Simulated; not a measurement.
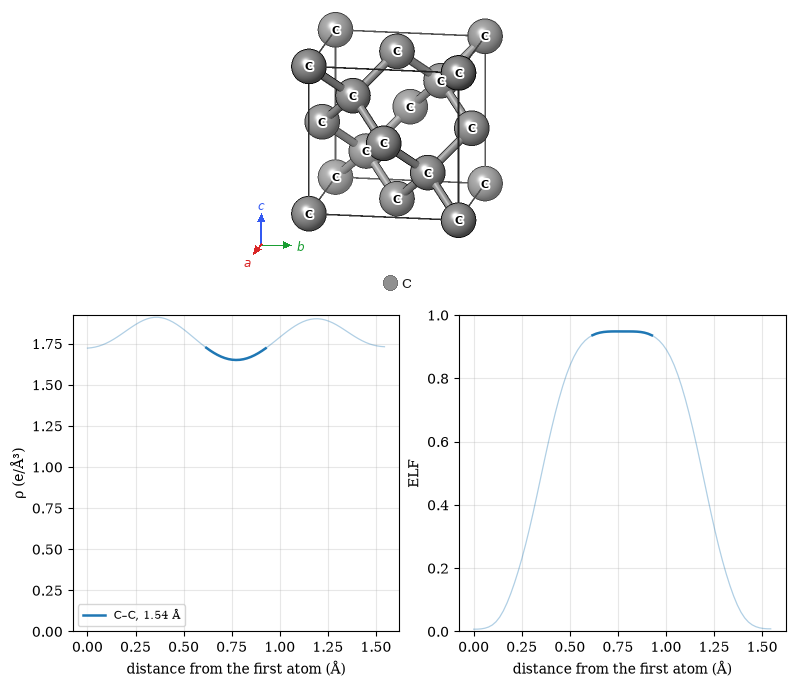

The picture shows: C. Valence electron density and ELF along straight lines between neighbouring atoms. Thin, pale parts lie inside the atomic spheres. The structure is drawn too.

Space group Fd-3m; computed pressure about −8 GPa in this cell.

Level of theory: Kohn-Sham DFT of a periodic cell, HSE03, built-in PAW.

In a PAW calculation such maps are meaningful between the atoms, not at the nuclei.

### What can be read from the curves?

C–C (1.54 Å): the density is about 1.7 e/Å³ at the midpoint; the ELF peaks at about 0.95 between the atoms: localised, covalent bonding.

The HSE03 band structure behind this (2 atoms in its input) took 41 s (wall time) on 2 threads of Intel Xeon at 2.6 GHz (Ice Lake), with a peak memory of 0.52 GiB. The host was shared, and the program was a development build.
